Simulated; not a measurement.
# ThSiO4 (I4_1/amd): the host for defect calculations

Aim: the runs on the perfect crystal ThSiO4 (I4_1/amd) that a defect calculation needs first.

Main program and level: unnamed code; plane-wave PAW DFT, r2SCAN; relaxation of the host's cell and atoms, in the first sound run; inputs show where later runs differ.

### Step 1. Starting point

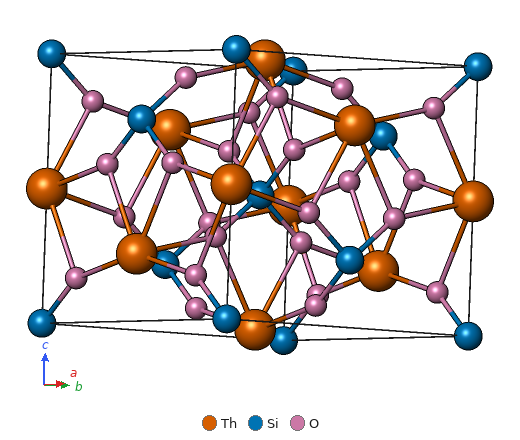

The cell as given, slightly off an axis (thorium orange, silicon blue, oxygen pink). This picture shows the conventional cell, with its axes. Some periodic images of atoms are drawn too.

### Step 2. Host cell relaxation

Lattice and positions are set free, within the symmetry that the program keeps.

File cell/input.yaml:

```yaml
crystal:
  lattice:
    - [-3.5711228, 3.5711228, 3.167927]
    - [3.5711228, -3.5711228, 3.167927]
    - [3.5711228, 3.5711228, -3.167927]
  atoms:
    - { symbol: Th, position: [0.5, 0.5, 0.0] }
    - { symbol: Th, position: [0.25, 0.75, 0.5] }
    - { symbol: Si, position: [0.0, 0.0, 0.0] }
    - { symbol: Si, position: [0.75, 0.25, 0.5] }
    - { symbol: O, position: [0.16514533, 0.34161518, 0.17646986] }
    - { symbol: O, position: [0.73867547, 0.41514532, 0.32353014] }
    - { symbol: O, position: [0.09161518, 0.41514533, 0.67646986] }
    - { symbol: O, position: [0.16514533, 0.98867547, 0.82353014] }
    - { symbol: O, position: [0.65838482, 0.83485468, 0.82353014] }
    - { symbol: O, position: [0.58485468, 0.26132453, 0.67646986] }
    - { symbol: O, position: [0.58485467, 0.90838482, 0.32353014] }
    - { symbol: O, position: [0.01132453, 0.83485468, 0.17646986] }
basis:
  ecutwfc: 500
  xc_grid: 2
hamiltonian:
  xc: r2scan
kpoints:
  mp_grid: { grid: [6, 6, 6] }
scf:
  occupations: { method: fixed }
  max_iter: 100
relax:
  f_tol: 0.005
  max_steps: 60
  cell: {}
output:
  forces: true
  stress: true
checkpoint:
  write: "../cell.run"
  compress: false
  write_wavefunctions: false
  write_every: 100000
```

The run is started by

```bash
> dft run input.yaml --threads 4 --pin off --max-ram 7536MiB --backend cpu --events-out ev --progress --plain --runs-dir out
```

Numbers of over 12 decimals in the logs are rounded to 6 here.

Output:

```text
[... repeated set-up lines and file paths are left out, and long positions are rounded to six places ...]
Engine: dft, aarch64-unknown-linux-gnu
Pseudopotentials: kind: paw
Pseudopotential: Th, paw, valence charge 12, recommended cutoff 500 eV (meta_gga), Th.paw
Pseudopotential: Si, paw, valence charge 4, recommended cutoff 500 eV (meta_gga), Si.paw
Pseudopotential: O, paw, valence charge 6, recommended cutoff 500 eV (meta_gga), O.paw
Functional definition: r2SCAN
  parameter k0 = 0.174
  parameter k1 = 0.065
  parameter a1 = 4.9479
  exchange = r2scan_x(k0 = k0, k1 = k1, a1 = a1)
  correlation = r2scan_c
Crystal: 12 atoms, lattice volume = 161.601 Å³
Basis set: ecut = 500 eV, 4119 PW (Γ), exchange–correlation on 90×90×90 points (8 copies of the dense FFT grid, shifted against one another)
Bands: 52, of which v1, the nominal top of the filled ones, is band 40 counted from 1 (39 counted from 0)
Symmetry: 16 space group operations
Space group: I41/amd (ITA 141), of the structure as read, at distance tolerance 5.4e-5 Å
k-points: 30 of 216
Non-local potential: Th, projectors of the file, l = 0: 3, l = 1: 2, l = 2: 2, l = 3: 3
Non-local potential: Si, projectors of the file, l = 0: 2, l = 1: 2, l = 2: 2
Non-local potential: O, projectors of the file, l = 0: 2, l = 1: 2, l = 2: 1
PAW form: soft (Blöchl's): semilocal exchange-correlation on the pseudo side does not see the compensation charge
PAW frozen core: Th, regenerated for the run's functional (the file was generated under x = pbe(κ = 0.804, μ = 0.219515), c = pbe(β = 0.066725))
PAW frozen core: Si, regenerated for the run's functional (the file was generated under x = pbe(κ = 0.804, μ = 0.219515), c = pbe(β = 0.066725))
PAW frozen core: O, regenerated for the run's functional (the file was generated under x = pbe(κ = 0.804, μ = 0.219515), c = pbe(β = 0.066725))
PAW one-centre angular grid: Th, 974 points (default); XC on 160 Gauss nodes
PAW one-centre angular grid: Si, 302 points (default); XC on 160 Gauss nodes
PAW one-centre angular grid: O, 302 points (default); XC on 160 Gauss nodes
Initial density: superposition of atomic densities (neutral atoms: chi_scale 0, normalization atom), corrected by the library's trained network
Initial wavefunctions: pseudopotential atomic-orbital guess
Functional: x = r2scan, c = r2scan; τ floored in thin density (d = 2e-4 eV/Å³)
SCF iter   1: F=—  HF=-32338.304310 eV  |F-HF|=—  |Δ(HF+E_count)|=         —  Δρ=1.08e-2  dr2=2.41e-1  dr2_τ=8.26e-1  ethr=1.77e-3  ⟨swp⟩=5.5  Hψ=5613  notcnv=0  defer=265
preconditioner: auto → Resta (q_TF=auto, 2.427 Å⁻¹)  ε∞=4.1  [insulator: Δε(μ)=5.871 eV  Ē_g=14.383 eV  n_scr=42 (ndim 8)  ℏωp=25.5 eV  f_vac=0.032  ε∞_Penn≈4.1]
SCF iter   2: F=—  HF=-32338.631249 eV  |F-HF|=—  |Δ(HF+E_count)|=   3.27e-1  Δρ=5.49e-3  dr2=3.06e-2  dr2_τ=6.49e-3  ethr=3.02e-4  ⟨swp⟩=3.0  Hψ=3278  notcnv=0  defer=250
SCF iter   3: F=—  HF=-32338.629550 eV  |F-HF|=—  |Δ(HF+E_count)|=   1.70e-3  Δρ=2.08e-3  dr2=5.00e-3  dr2_τ=4.38e-4  ethr=3.83e-5  ⟨swp⟩=3.7  Hψ=2623  notcnv=0  defer=208
automatic band count: iteration 3 solves 49 bands in place of 52: the levels show a gap, and the empty bands left out lie too high to hold charge; the band table lists the bands solved (type scf.n_extra_bands for more)
SCF iter   4: F=—  HF=-32338.629447 eV  |F-HF|=—  |Δ(HF+E_count)|=   1.03e-4  Δρ=3.30e-4  dr2=1.47e-4  dr2_τ=1.65e-5  ethr=6.25e-6  ⟨swp⟩=3.0  Hψ=2405  notcnv=0  defer=210
SCF iter   5: F=—  HF=-32338.629484 eV  |F-HF|=—  |Δ(HF+E_count)|=   3.67e-5  Δρ=8.22e-5  dr2=1.41e-5  dr2_τ=5.98e-7  ethr=1.84e-7  ⟨swp⟩=2.0  Hψ=2629  notcnv=0  defer=210
SCF iter   6: F=—  HF=-32338.629432 eV  |F-HF|=—  |Δ(HF+E_count)|=   5.20e-5  Δρ=2.88e-5  dr2=1.50e-6  dr2_τ=6.54e-8  ethr=1.76e-8  ⟨swp⟩=2.0  Hψ=2600  notcnv=0  defer=181
SCF iter   7: F=-32338.629432 eV  HF=-32338.629432 eV  |F-HF|=1.21e-8  |Δ(HF+E_count)|=   3.70e-8  Δρ=4.24e-6  dr2=3.48e-8  dr2_τ=1.89e-9  ethr=1.25e-10  ⟨swp⟩=3.0  Hψ=5977  notcnv=0
SCF 1 converged in 7 iterations: F = -32338.629432 eV  dr2 = 3.48e-8
  greatest PAW one-centre occupation: 0.974 electrons in one spin orbital (limit 2), on the Th atom at site 1 (counted from 0), in its partial waves of l = 0
relax step   1: F+E_penalty+E_count = -32338.62943161 eV  Δ(F+E_penalty+E_count) = +0.000e0 eV  max|allowed force component| = 4.242e-2 eV/Å  Δτ_max = 0.0000 Å  P = +0.043 GPa  Ω = 161.601 Å³  (7 SCF iters, dr2 threshold 1.00e-7 eV, accepted)
[... the SCF cycles and remarks between the steps are left out from here to the last step ...]
relax step   2: F+E_penalty+E_count = -32338.62959518 eV  Δ(F+E_penalty+E_count) = -1.636e-4 eV  max|allowed force component| = 5.921e-3 eV/Å  Δτ_max = 0.0022 Å  P = -0.337 GPa  Ω = 162.101 Å³  energy of the carried Pulay correction = -2.515e-4 eV  (5 SCF iters, dr2 threshold 2.06e-7 eV, accepted)
relax step   3: F+E_penalty+E_count = -32338.63004243 eV  Δ(F+E_penalty+E_count) = -4.472e-4 eV  max|allowed force component| = 8.831e-3 eV/Å  Δτ_max = 0.0007 Å  P = -0.027 GPa  Ω = 161.815 Å³  energy of the carried Pulay correction = -1.077e-4 eV  (5 SCF iters, dr2 threshold 3.44e-7 eV, accepted)
relax step   4: F+E_penalty+E_count = -32338.63006804 eV  Δ(F+E_penalty+E_count) = -2.562e-5 eV  max|allowed force component| = 5.128e-4 eV/Å  Δτ_max = 0.0003 Å  P = -0.000 GPa  Ω = 161.798 Å³  energy of the carried Pulay correction = -9.883e-5 eV  (5 SCF iters, dr2 threshold 4.87e-9 eV, accepted)
Initial wavefunctions: pseudopotential atomic-orbital guess (no wavefunctions were taken with the density)
iter 1 solved again at ethr=2.74e-7 eV; its pass at ethr=3.10e-3 eV (dr2=2.19e-4 eV) is discarded
SCF iter   1: F=—  HF=-32338.630232 eV  |F-HF|=—  |Δ(HF+E_count)|=         —  Δρ=2.14e-5  dr2=2.53e-8  dr2_τ=3.34e-8  ethr=2.74e-7  ⟨swp⟩=3.1  Hψ=9863  notcnv=0  defer=297
eigensolver tolerance schedule: the retry pair's looser diagonalisation over-reported the residual by 8675.74 of it (diagonalisation noise at 3.30 of the residual, at the tolerance the schedule requests for it); [...]
SCF iter   2: F=—  HF=-32338.630186 eV  |F-HF|=—  |Δ(HF+E_count)|=   4.63e-5  Δρ=1.09e-5  dr2=7.50e-9  dr2_τ=8.71e-8  ethr=3.16e-11  ⟨swp⟩=4.1  Hψ=4013  notcnv=0  defer=283
SCF iter   3: F=—  HF=-32338.630186 eV  |F-HF|=—  |Δ(HF+E_count)|=   4.60e-7  Δρ=4.25e-6  dr2=1.06e-9  dr2_τ=1.32e-8  ethr=9.37e-12  ⟨swp⟩=2.0  Hψ=2090  notcnv=0  defer=283
SCF iter   4: F=—  HF=-32338.630186 eV  |F-HF|=—  |Δ(HF+E_count)|=   6.89e-8  Δρ=1.79e-6  dr2=2.86e-10  dr2_τ=2.27e-9  ethr=1.33e-12  ⟨swp⟩=2.0  Hψ=2507  notcnv=0  defer=283
SCF iter   5: F=-32338.630186 eV  HF=-32338.630186 eV  |F-HF|=6.04e-10  |Δ(HF+E_count)|=   1.37e-8  Δρ=3.70e-7  dr2=1.40e-11  dr2_τ=9.64e-11  ethr=1.00e-12  ⟨swp⟩=4.8  Hψ=5334  notcnv=0
SCF 5 converged in 5 iterations: F = -32338.630186 eV  dr2 = 1.40e-11
relax step   5: F+E_penalty+E_count = -32338.63018617 eV  Δ(F+E_penalty+E_count) = -1.181e-4 eV  max|allowed force component| = 5.166e-4 eV/Å  Δτ_max = 0.0000 Å  P = -0.001 GPa  Ω = 161.798 Å³  stress off target by 5.95e-3 GPa  SCF on the basis re-selected at this cell (its energy is not comparable with the rows above)  (5 SCF iters)
basis re-selected at this cell: Δ(F+E_penalty+E_count) = -1.181e-4 eV, ΔP = -0.001 GPa vs the last step (what re-selecting the basis moved, of the pressure what is left beyond the Pulay correction that the steps carried, after the strain that the cell walked [...]
SCF converged after 5 iterations
Free energy (F): -32338.630186 eV
Harris-Foulkes:  -32338.630186 eV  (|F-HF|=6.04e-10)
Internal energy: -32338.630186 eV  (E = F + TS)
E sigma→0 (E₀):  -32338.630186 eV
Fermi energy:    7.260770 eV
--- Per-component energies (eV) ---
  E_band       = -153.991605
  E_kinetic    = 1973.383949
  E_local      = -3901.519336  (includes V_loc(G=0)·N_el)
  E_nonlocal   = 734.602209
  E_hartree    = 1350.071340
  E_xc         = -1447.102422
  E_vxc        = -1352.729393  (∫ρ·V_xc dr)
  E_paw        = -26470.340756  (= ΣΔE_a)
  E_vpaw       = -388.150461  (= ΣTr[D̂ρ^β])
  E_aug_tail   = 0.008875  (compensation charges beyond the density's cutoff)
  E_vtau       = 80.269872  (kinetic-family band-sum trace: ∫τ·v_τ [+ j·A + Jᵃ·Aᵃ] dr)
  E_ewald      = -4577.621250
  E_core_change = -0.112795  (= ΣΔE_core)
  E_smearing   = -0.000000  (= −TS)
  E_closure    = 0.000000  (closes the sum)
  Σ components = -32338.630186   (vs F -32338.630186, Δ=0.00e0)
--- Forces (eV/Å), atoms counted from 1 ---
  atom   1  Th     0.00000000     0.00000000     0.00000000
  atom   2  Th     0.00000000    -0.00000000     0.00000000
  atom   3  Si     0.00000000    -0.00000000     0.00000000
  atom   4  Si     0.00000000     0.00000000     0.00000000
  atom   5  O      0.00027026    -0.00000000    -0.00051665
  atom   6  O      0.00000000    -0.00027026    -0.00051665
  atom   7  O      0.00000000     0.00027026    -0.00051665
  atom   8  O     -0.00027026     0.00000000    -0.00051665
  atom   9  O      0.00000000    -0.00027026     0.00051665
  atom  10  O      0.00027026    -0.00000000     0.00051665
  atom  11  O     -0.00027026     0.00000000     0.00051665
  atom  12  O      0.00000000     0.00027026     0.00051665
  max |Σ_I F_I| component: 3.25e-18 eV/Å
--- Stress (GPa, compression-positive) ---
        0.001876       0.000000       0.000000
        0.000000       0.001876       0.000000
        0.000000       0.000000      -0.005953
  P = ⅓ Tr σ = -0.0007 GPa (-0.007 kbar)
--- Relaxed structure (4 steps of the walk, 4 accepted, 1 SCFs on fresh bases) ---
  F+E_penalty+E_count = -32338.63018617 eV   max|allowed force component| = 5.166e-4 eV/Å   (the final SCF, on the basis selected at the relaxed cell)
  cell:  # Å, volume = 161.7976 Å³
    - [-3.575540, 3.575540, 3.163943]
    - [3.575540, -3.575540, 3.163943]
    - [3.575540, 3.575540, -3.163943]
  atoms:
    - { symbol: Th, position: [0.5, 0.500000, 0] }
    - { symbol: Th, position: [0.250000, 0.75, 0.5] }
    - { symbol: Si, position: [2.651610458837609e-17, -1.5043118830131717e-17, 0] }
    - { symbol: Si, position: [0.750000, 0.250000, 0.500000] }
    - { symbol: O, position: [0.165169, 0.341386, 0.176217] }
    - { symbol: O, position: [0.738952, 0.415169, 0.323783] }
    - { symbol: O, position: [0.091386, 0.415169, 0.676217] }
    - { symbol: O, position: [0.165169, 0.988952, 0.823783] }
    - { symbol: O, position: [0.658614, 0.834831, 0.823783] }
    - { symbol: O, position: [0.584831, 0.261048, 0.676217] }
    - { symbol: O, position: [0.584831, 0.908614, 0.323783] }
    - { symbol: O, position: [0.011048, 0.834831, 0.176217] }
```

Run time: 33 s. Hardware: 4 threads of Arm Neoverse V1, shared host; peak memory 0.82 GiB.

The steps of the relaxation:

```tsv
step	energy less that of the first step (eV)	largest force component (eV/Å)	pressure (GPa)	volume (Å³)
1	0.0000	0.0424	0.04	161.60
2	-0.0002	0.0059	-0.34	162.10
3	-0.0006	0.0088	-0.03	161.82
4	-0.0006	0.0005	0.00	161.80
5*	-0.0008	0.0005	0.00	161.80
```

Relaxation steps marked * repeat the geometry before them on a plane-wave basis chosen anew for their cell, so energy and pressure can jump there.

Forces are held to the 16 operations that the run works with; a distortion that breaks them can't arise in this run.

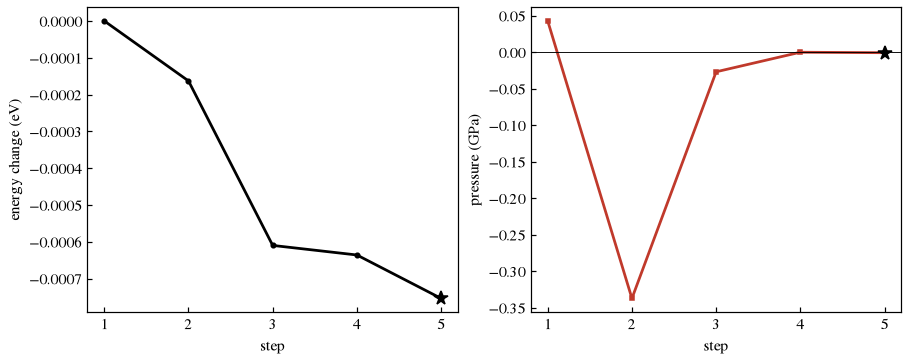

Energy and pressure along the relaxation. Stars mark steps on a basis chosen anew.

```tsv
conventional cell, symmetrised	before	after	change
a (Å)	7.142	7.151	+0.1 %
b (Å)	7.142	7.151	+0.1 %
c (Å)	6.336	6.328	-0.1 %
volume (Å³/atom)	13.47	13.48	+0.1 %
```

Numbers from this step:

```yaml
pressure: -7.34e-4 GPa
```

### Step 3. Dielectric tensors of the host

The response to a uniform electric field gives the electronic dielectric tensor.

This step: plane-wave PAW DFPT, PBEsol; dielectric tensors, Born charges and zone-centre modes of the host.

File eps/input.yaml:

```yaml
crystal:
  lattice:
    - [-3.5755403976, 3.5755403976, 3.163942618]
    - [3.5755403976, -3.5755403976, 3.163942618]
    - [3.5755403976, 3.5755403976, -3.163942618]
  atoms:
    - { symbol: Th, position: [0.5, 0.5, 0.0] }
    - { symbol: Th, position: [0.25, 0.75, 0.5] }
    - { symbol: Si, position: [0.0, 0.0, 0.0] }
    - { symbol: Si, position: [0.75, 0.25, 0.5] }
    - { symbol: O, position: [0.1651693441, 0.3413863603, 0.1762170162] }
    - { symbol: O, position: [0.7389523279, 0.4151693441, 0.3237829838] }
    - { symbol: O, position: [0.0913863603, 0.4151693441, 0.6762170162] }
    - { symbol: O, position: [0.1651693441, 0.9889523279, 0.8237829838] }
    - { symbol: O, position: [0.6586136397, 0.8348306559, 0.8237829838] }
    - { symbol: O, position: [0.5848306559, 0.2610476721, 0.6762170162] }
    - { symbol: O, position: [0.5848306559, 0.9086136397, 0.3237829838] }
    - { symbol: O, position: [0.0110476721, 0.8348306559, 0.1762170162] }
basis:
  ecutwfc: 420
hamiltonian:
  xc: pbesol
kpoints:
  mp_grid: { grid: [5, 5, 5] }
scf:
  occupations: { method: fixed }
  max_iter: 100
phonons:
  method: dfpt
  dielectric: true
  rigid_motions: translations
```

Output:

```text
[...]
Crystal: 12 atoms, lattice volume = 161.798 Å³
Basis set: ecut = 420 eV, 3127 PW (Γ), exchange–correlation on 80×80×80 points (8 copies of the dense FFT grid, shifted against one another)
Bands: 52, of which v1, the nominal top of the filled ones, is band 40 counted from 1 (39 counted from 0)
Symmetry: 16 space group operations
k-points: 63 of 125 (irreducible under 1 space group operation, time reversal used)
[...]
SCF iter   1: F=—  HF=-31862.541479 eV  |F-HF|=—  |Δ(HF+E_count)|=         —  Δρ=1.43e-2  dr2=2.84e-1  ethr=1.77e-3  ⟨swp⟩=5.0  Hψ=11640  notcnv=0  defer=573
[...]
SCF iter   9: F=-31862.476176 eV  HF=-31862.476176 eV  |F-HF|=2.18e-11  |Δ(HF+E_count)|=  4.18e-10  Δρ=8.76e-8  dr2=1.18e-11  ethr=1.00e-12  ⟨swp⟩=16.3  Hψ=23230  notcnv=0
SCF 1 converged in 9 iterations: F = -31862.476176 eV  dr2 = 1.18e-11
[...]
NSCF: frozen V_eff on 9 k-points
DFPT response loops at Γ: preconditioner auto → none (the input reference at scf.mixing.eps_inf says where Resta's filter doesn't serve); β = 0.50; Broyden in place of MSR1
SCF converged after 9 iterations
Free energy (F): -31862.476176 eV
[...]
Internal energy: -31862.476176 eV  (E = F + TS)
E sigma→0 (E₀):  -31862.476176 eV
Fermi energy:    7.490755 eV
[...]
--- Band table (eV; the first three rows and the last of 63) ---
[...]
[... further k-points left out ...]
--- Phonons (Γ-DFPT): 7 representative perturbations + reference, on 63 of 125 k-points (Σ response iterations 28) ---
  k mesh reduced under 1 symmetry operation, with k and −k counted as one. Each operation leaves every solved perturbation unchanged. A smaller set is not considered because the run solves the response to a homogeneous field
  ASR residual: 6.198e-5 → 0.000e0 eV/Å²; symmetrization residual: 1.594e-5 eV/Å²
  ASR residual per site (eV/Å²): 6.20e-5 6.20e-5 2.66e-5 2.66e-5 2.30e-5 2.30e-5 2.30e-5 2.30e-5 2.30e-5 2.30e-5 2.30e-5 2.30e-5
  Γ frequencies (cm⁻¹): 0.00 0.00 0.00 117.33 117.78 124.35 124.35 182.01 182.01 185.96 185.96 200.98 250.64 259.60 263.33 263.33 289.12 290.04 290.04 346.90 408.32 418.50 418.50 483.23 483.23 515.91 532.93 555.98 827.04 827.04 852.64 852.64 865.67 874.49 [...]
  ε∞ (high-frequency dielectric tensor):
        3.696000     0.000000     0.000000
        0.000000     3.696000    -0.000000
        0.000000    -0.000000     3.931719
  ε⁰ (static dielectric tensor: ions relaxed, cell fixed):
       14.531987    -0.000000     0.000000
       -0.000000    14.531987    -0.000000
        0.000000    -0.000000    12.470507
  ε⁰ − ε∞ (ionic part):
       10.835987    -0.000000     0.000000
       -0.000000    10.835987    -0.000000
        0.000000    -0.000000     8.538788
  softest optical mode at Γ: 117.33 cm⁻¹; the repairs (sum rule, projections) moved no ω² at Γ by more than (3.21 cm⁻¹)²
  Born effective charges Z* (e; rows j = field, columns β = displacement):
    site 0:
         5.53552   -0.00000   -0.00000
         0.00000    5.53552   -0.00000
        -0.00000   -0.00000    5.34864
    site 1:
         5.53552    0.00000    0.00000
        -0.00000    5.53552   -0.00000
        -0.00000    0.00000    5.34864
    site 2:
         3.14469    0.00000    0.00000
        -0.00000    3.14469   -0.00000
        -0.00000    0.00000    4.33199
    site 3:
         3.14469    0.00000   -0.00000
         0.00000    3.14469   -0.00000
        -0.00000    0.00000    4.33199
    site 4:
        -3.27828    0.00000   -0.29242
        -0.00000   -1.06183   -0.00000
        -0.29380    0.00000   -2.42016
    site 5:
        -1.06183    0.00000    0.00000
         0.00000   -3.27828    0.29242
        -0.00000    0.29380   -2.42016
    site 6:
        -1.06183    0.00000   -0.00000
        -0.00000   -3.27828   -0.29242
        -0.00000   -0.29380   -2.42016
    site 7:
        -3.27828    0.00000    0.29242
        -0.00000   -1.06183   -0.00000
         0.29380   -0.00000   -2.42016
    site 8:
        -1.06183   -0.00000   -0.00000
         0.00000   -3.27828   -0.29242
        -0.00000   -0.29380   -2.42016
    site 9:
        -3.27828    0.00000    0.29242
        -0.00000   -1.06183   -0.00000
         0.29380    0.00000   -2.42016
    site 10:
        -3.27828    0.00000   -0.29242
[...]
site 11:
[...]
Z* charge neutrality: 2.497e-6 e pre-enforcement
  k-mesh period / interband length: 31.6 Å / 1.27 Å = 24.91 at k = (0.0000, 0.0000, 0.0000), direct gap 4.950 eV — 14 or more, which is no proof of convergence
  optical modes at Γ without the LO–TO term, one row a degenerate level:
      ω (cm⁻¹)  modes    IR ((D/Å)²/amu)
[...]
optical modes at Γ + LO–TO along q̂ = [1.0000, 0.0000, 0.0000]:
      ω (cm⁻¹)  modes    IR ((D/Å)²/amu)
[...]
optical modes at Γ + LO–TO along q̂ = [0.0000, 1.0000, 0.0000]:
      ω (cm⁻¹)  modes    IR ((D/Å)²/amu)
[...]
optical modes at Γ + LO–TO along q̂ = [0.0000, 0.0000, 1.0000]:
      ω (cm⁻¹)  modes    IR ((D/Å)²/amu)
[...]
408.32      1             0.0000
        418.50      2             8.4052
        483.23      2             0.0000
        515.91      1             0.0000
        555.98      1             0.0000
        566.51      1            10.9144
        827.04      2           119.1379
        852.64      2             0.0000
        865.67      1             0.0000
        874.49      1             0.0000
        916.86      1             0.0000
       1028.46      1            80.3109
```

Run time: 4 min. Hardware: 4 threads; peak memory 2.5 GiB; 16 min of CPU time.

In the SCF lines HF is the Harris–Foulkes energy and dr2 the Hartree energy of the density residual, in eV; the loop may stop once dr2 is under the threshold and the program's other checks hold. Hψ counts applications of the Hamiltonian.

Electronic dielectric tensor:

```
3.70 0.00 0.00
0.00 3.70 0.00
0.00 0.00 3.93
```

Static dielectric tensor:

```
14.53  0.00  0.00
 0.00 14.53  0.00
 0.00  0.00 12.47
```

The principal values of the electronic dielectric tensor are 3.70, 3.70 and 3.93. The principal values of the static dielectric tensor are 12.47, 14.53 and 14.53.

(Part 1 of 3 ends here.)

[Logs are printed without paths, hosts, clocks, repeated set-up lines and the standing remarks that a program may print on its own settings, such as how far it seeks lower states.]

[Hosts, paths, dates, database ids (printed as entryN), source tags and the programs' standing remarks are cut or masked in the printed files.]

[Runs of the host that timed out are not shown.]

[For some hosts the program warned that the k-mesh of the response run may be too coarse for force constants and the static dielectric constant; such warnings are not always shown.]
